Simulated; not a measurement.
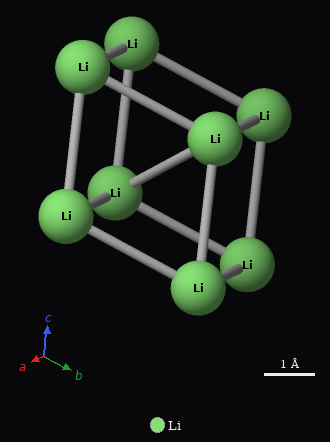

Figure 1. The structure as given in the input (ball-and-stick view of the cell of the calculation, seen slightly off an axis).

## Run report: Li, field-gradient calculation

System: Li (R-3m, 1 atom in the cell).
Method: DFT, LDA, PAW with the program's default frozen-core files, scalar-relativistic, no spin polarisation.

The structure derives from an entry of the Crystallography Open Database. It belongs to a series of runs on one base structure; here: equal xy, yz and zx shear strains of -2 %, PAW files.

## Input file
```yaml
crystal:
  lattice:
    - [-1.785, 1.75, 1.75]
    - [1.75, -1.785, 1.75]
    - [1.75, 1.75, -1.785]
  atoms:
    - { symbol: Li, position: [0.0, 0.0, 0.0] }
kpoints:
  mp_grid: { grid: [13, 13, 13] }
scf:
  occupations: { method: fermi_dirac, width: 0.05 }
hamiltonian:
  xc: lda
  pseudopotentials: { kind: paw }
output:
  forces: true
  stress: true
  eigenvalues: true
  efg: { contact_densities: true }
  write_density: true
  write_potential: true
  elf: true
  volumetric_format: npy
```

Hardware: 1 thread of Intel Xeon (Sapphire Rapids), 32 GiB of memory available, shared host.

Launched with:
```bash
dft run input.yaml --threads 1 --pin off --max-ram 3072MiB --backend cpu --events-out ev --progress --plain --runs-dir out
```

## The program's output
```
Engine: dft, x86_64-unknown-linux-gnu
Pseudopotentials: kind: paw
Pseudopotential: Li, paw, valence charge 3, recommended cutoff 420 eV (normal), Li.paw
Functional definition: SPW92
  exchange = slater_x
  correlation = pw_c
Crystal: 1 atoms, lattice volume = 21.431 Å³
Basis set: ecut = 420 eV, 411 PW (Γ)
Bands: 6, of which v1, the nominal top of the filled ones, is band 2 counted from 1 (1 counted from 0)
Symmetry: 12 space group operations
Space group: R-3m (ITA 166), of the structure as read, at distance tolerance 2.8e-5 Å
k-points: 231 of 2197
Non-local potential: Li, projectors of the file, l = 0: 3, l = 1: 2, l = 2: 1
PAW form: soft (Blöchl's): semilocal exchange-correlation on the pseudo side does not see the compensation charge
PAW one-centre angular grid: Li, 110 points (default); XC on 64 Gauss nodes
Initial density: superposition of atomic densities (neutral atoms: chi_scale 0, normalization atom), corrected by the library's trained network
Initial wavefunctions: pseudopotential atomic-orbital guess
Functional: x = slater, c = lda
SCF iter   1: F=—  HF=-201.633909 eV  |F-HF|=—  |Δ(HF+E_count)|=         —  Δρ=4.27e-3  dr2=1.05e-3  ethr=1.77e-3  ⟨swp⟩=3.3  Hψ=10616  notcnv=0
preconditioner: auto → none  [metal: Δε(μ)=0.077 eV  Ē_g=10.228 eV  σ=0.050 eV  W_gap=0.36  n_scr=0 (ndim 8)  ℏωp=8.0 eV  f_vac=0.000  D(μ)=0.45/eV (n_scr^D=0)]
SCF iter   2: F=—  HF=-201.630241 eV  |F-HF|=—  |Δ(HF+E_count)|=   3.67e-3  Δρ=1.67e-3  dr2=1.59e-4  ethr=3.49e-5  ⟨swp⟩=2.0  Hψ=4335  notcnv=0  defer=15
SCF iter   3: F=—  HF=-201.629627 eV  |F-HF|=—  |Δ(HF+E_count)|=   6.15e-4  Δρ=6.72e-5  dr2=1.22e-6  ethr=5.30e-6  ⟨swp⟩=2.0  Hψ=2203  notcnv=0  defer=17
SCF iter   4: F=—  HF=-201.629627 eV  |F-HF|=—  |Δ(HF+E_count)|=   1.49e-7  Δρ=3.48e-6  dr2=2.79e-9  ethr=4.05e-8  ⟨swp⟩=1.0  Hψ=1349  notcnv=0  defer=17
iter 5 did not close the SCF: its close was put off for the readings that it lacked (scf_convergence_deferred on its scf_iter line)
SCF iter   5: F=-201.629627 eV  HF=-201.629627 eV  |F-HF|=1.82e-12  |Δ(HF+E_count)|=   1.49e-9  Δρ=1.07e-7  dr2=1.34e-12  ethr=9.30e-11  ⟨swp⟩=1.5  Hψ=1474  notcnv=0  defer=17
SCF iter   6: F=-201.629627 eV  HF=-201.629627 eV  |F-HF|=2.84e-14  |Δ(HF+E_count)|=  1.71e-13  Δρ=5.11e-9  dr2=2.04e-15  ethr=1.00e-12  ⟨swp⟩=3.2  Hψ=4494  notcnv=0
SCF 1 converged in 6 iterations: F = -201.629627 eV  dr2 = 2.04e-15
  greatest PAW one-centre occupation: 1.000 electrons in one spin orbital (limit 2), on the Li atom at site 0 (counted from 0), in its partial waves of l = 0
SCF converged after 6 iterations
Free energy (F): -201.629627 eV
Harris-Foulkes:  -201.629627 eV  (|F-HF|=2.84e-14)
Internal energy: -201.625802 eV  (E = F + TS)
E sigma→0 (E₀):  -201.627714 eV
Entropy (-TS):   -0.003825 eV (-3.825 meV/atom)
Fermi energy:    0.788032 eV
--- Per-component energies (eV) ---
  E_band       = -90.506871
  E_kinetic    = 20.967661
  E_local      = -133.467678  (includes V_loc(G=0)·N_el)
  E_nonlocal   = -33.114864
  E_hartree    = 39.553782
  E_xc         = -9.733563
  E_vxc        = -12.683247  (∫ρ·V_xc dr)
  E_paw        = -18.456855  (= ΣΔE_a)
  E_vpaw       = -11.316321  (= ΣTr[D̂ρ^β])
  E_aug_tail   = 0.000015  (compensation charges beyond the density's cutoff)
  E_ewald      = -67.374300
  E_smearing   = -0.003825  (= −TS)
  E_closure    = 0.000000  (closes the sum)
  Σ components = -201.629627   (vs F -201.629627, Δ=0.00e0)
--- Forces (eV/Å), atoms counted from 1 ---
  atom   1  Li     0.00000000     0.00000000     0.00000000
  max |Σ_I F_I| component: 8.22e-33 eV/Å
--- Stress (GPa, compression-positive) ---
       -1.495461       0.244746       0.244746
        0.244746      -1.495461       0.244746
        0.244746       0.244746      -1.495461
  P = ⅓ Tr σ = -1.4955 GPa (-14.955 kbar)
--- PAW observables at the nuclei: V_zz in 10²¹ V/m², potentials from the cell's mean, atoms counted from 1 ---
  atom   1  Li V_zz =    +0.011179   η = 0.0000   by run symmetry: allowed
            electrostatic potential = -159.774888 V   contact ρ = 91.635024 e/Å³
--- Band table (eV; the first three rows and the last of 231) ---
  k-point 0: bands = ["-44.9715", "-2.6994", "14.3190", "14.3190", "14.8450", "19.2680"]
  k-point 1: bands = ["-44.9705", "-2.5890", "13.8633", "14.1536", "14.1699", "18.1789"]
  k-point 2: bands = ["-44.9675", "-2.2576", "12.2147", "12.9727", "13.7432", "16.8247"]
  k-point 230: bands = ["-44.9425", "5.2620", "5.9917", "6.1111", "8.4170", "9.1525"]
```

## File rho_z.tsv
```
# z_ang	rho[e/angstrom^3]
# format = dft-planar-average/11
# lattice	-1.785000000	1.750000000	1.750000000
# lattice	1.750000000	-1.785000000	1.750000000
# lattice	1.750000000	1.750000000	-1.785000000
# sites	1
# site	3	0.000000000	0.000000000	0.000000000
0.000000	4.319464e-1
0.127143	3.983262e-1
0.254286	3.126556e-1
0.381429	2.106407e-1
0.508572	1.270593e-1
0.635715	7.807521e-2
0.762857	5.822743e-2
0.890000	5.260231e-2
1.017143	5.090031e-2
1.144286	5.019312e-2
1.271429	5.006516e-2
1.398572	5.006624e-2
1.525715	5.004574e-2
1.652858	5.006624e-2
1.780001	5.006516e-2
1.907144	5.019312e-2
2.034287	5.090031e-2
2.161430	5.260231e-2
2.288572	5.822743e-2
2.415715	7.807521e-2
2.542858	1.270593e-1
2.670001	2.106407e-1
2.797144	3.126556e-1
2.924287	3.983262e-1
```

## File v_z.tsv
```
# z_ang	v_es[eV]	v_tot[eV]
# format = dft-planar-average/11
# xc	lda
# density_cutoff_ev	1680
# datasets	Li=:simpson_from_first_knot:soft
# lattice	-1.785000000	1.750000000	1.750000000
# lattice	1.750000000	-1.785000000	1.750000000
# lattice	1.750000000	1.750000000	-1.785000000
# sites	1
# site	3	0.000000000	0.000000000	0.000000000
0.000000	-3.149949e0	-1.055400e1
0.127143	-2.979351e0	-1.034279e1
0.254286	-2.499978e0	-9.748941e0
0.381429	-1.791742e0	-8.872873e0
0.508572	-9.483412e-1	-7.837490e0
0.635715	-5.068369e-2	-6.755131e0
0.762857	8.078958e-1	-5.745597e0
0.890000	1.503677e0	-4.947136e0
1.017143	1.960290e0	-4.434664e0
1.144286	2.259004e0	-4.113059e0
1.271429	2.488741e0	-3.877253e0
1.398572	2.630201e0	-3.735630e0
1.525715	2.677581e0	-3.688715e0
1.652858	2.630201e0	-3.735630e0
1.780001	2.488741e0	-3.877253e0
1.907144	2.259004e0	-4.113059e0
2.034287	1.960290e0	-4.434664e0
2.161430	1.503677e0	-4.947136e0
2.288572	8.078958e-1	-5.745597e0
2.415715	-5.068369e-2	-6.755131e0
2.542858	-9.483412e-1	-7.837490e0
2.670001	-1.791742e0	-8.872873e0
2.797144	-2.499978e0	-9.748941e0
2.924287	-2.979351e0	-1.034279e1
```

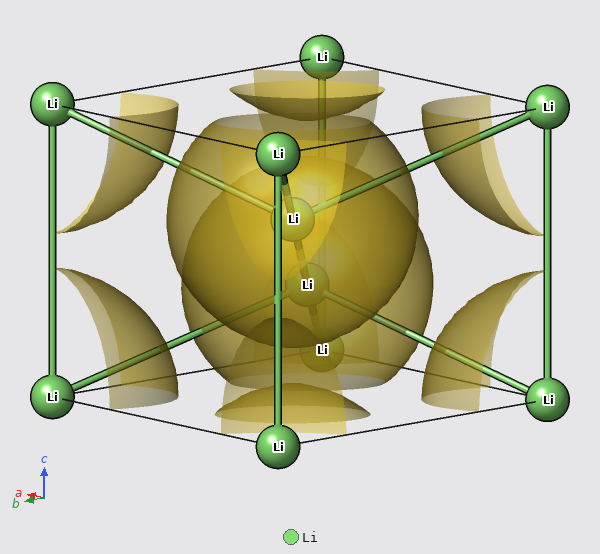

Figure 2. Isosurface of the ELF at 0.4 (yellow), seen at an oblique angle. Only the valence region is drawn (cores and ρ < 0.01 e/Å³ removed). Sticks mark near contacts. The outline is the cell set on symmetry axes. Values along the shortest contacts: Li–Li (2.97 Å): the ELF is about 0.50 at the midpoint, which marks metallic bonding. In a PAW calculation such maps are meaningful between the atoms, not at the nuclei.

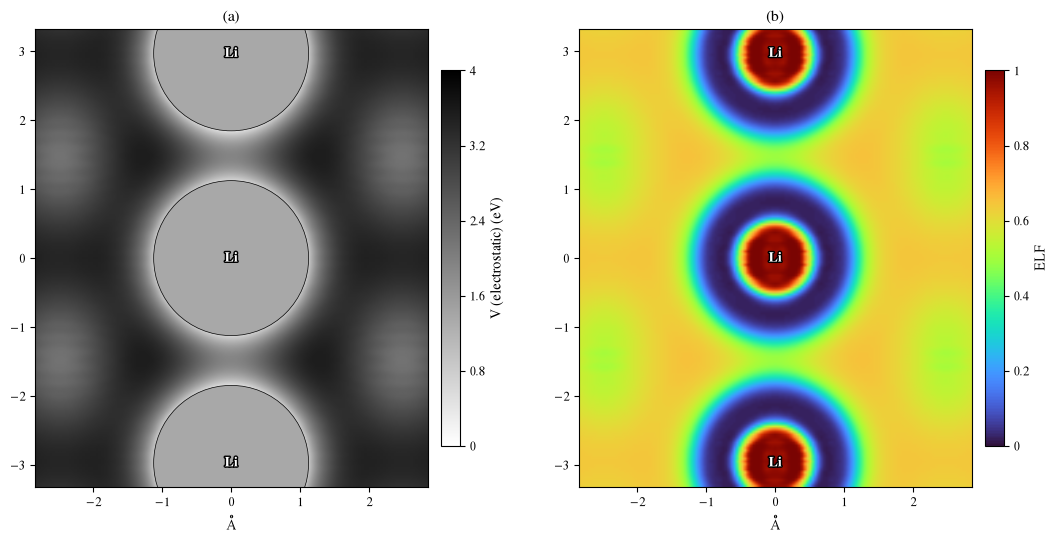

Figure 3. (a) electrostatic potential (local pseudopotential plus Hartree) felt by an electron; (b) electron localisation function on the (100) plane of the conventional cell. Grey discs, where drawn, cover atomic cores. The section cuts through Li sites. Li–Li (2.97 Å): the ELF is about 0.50 at the midpoint, which marks metallic bonding.  The strong features right at Li lie inside the PAW spheres (semicore, d or f shells) and say nothing about bonding. Outside the cores the potential energy rises away from the atoms and is highest about 1.9 Å from the nearest atoms; outside the discs it spans about 3 eV, and its zero is arbitrary.

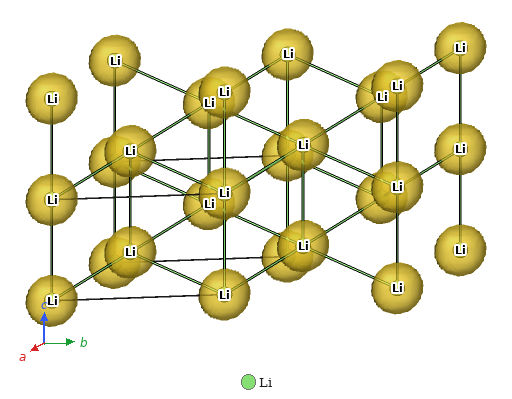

Figure 4. Isosurface of the valence charge density (pseudo) at 0.1 e/Å³ (yellow), seen slightly off an axis. Sticks mark near contacts. The outline is the cell set on symmetry axes. At this value the density breaks into separate islands; it holds about 65 % of the electrons treated as valence (semicore included). It is pinched off along the Li–Li (2.97 Å) and Li–Li (3.05 Å) contacts. On the grid the lowest density along these lines, outside the cores, is 0.05 e/Å³ (Li–Li, 2.97 Å) and 0.05 e/Å³ (Li–Li, 3.05 Å).

## Key numbers

```json
{"quantity": "outcome", "value": "converged"}
{"quantity": "space group (tolerance 0.01 Å)", "value": "R-3m (166)"}
{"quantity": "electrons treated", "value": "3"}
{"quantity": "free energy", "value": "−201.6296 eV"}
{"quantity": "Fermi energy", "value": "0.788 eV"}
{"quantity": "pressure", "value": "−1.50 GPa"}
{"quantity": "field gradient V_zz (10²¹ V/m²)", "value": "Li 0.0112"}
{"quantity": "largest force (length of the vector)", "value": "under 0.001 eV/Å"}
{"quantity": "wall time", "value": "1.8 s"}
{"quantity": "peak memory", "value": "0.38 GiB"}
```
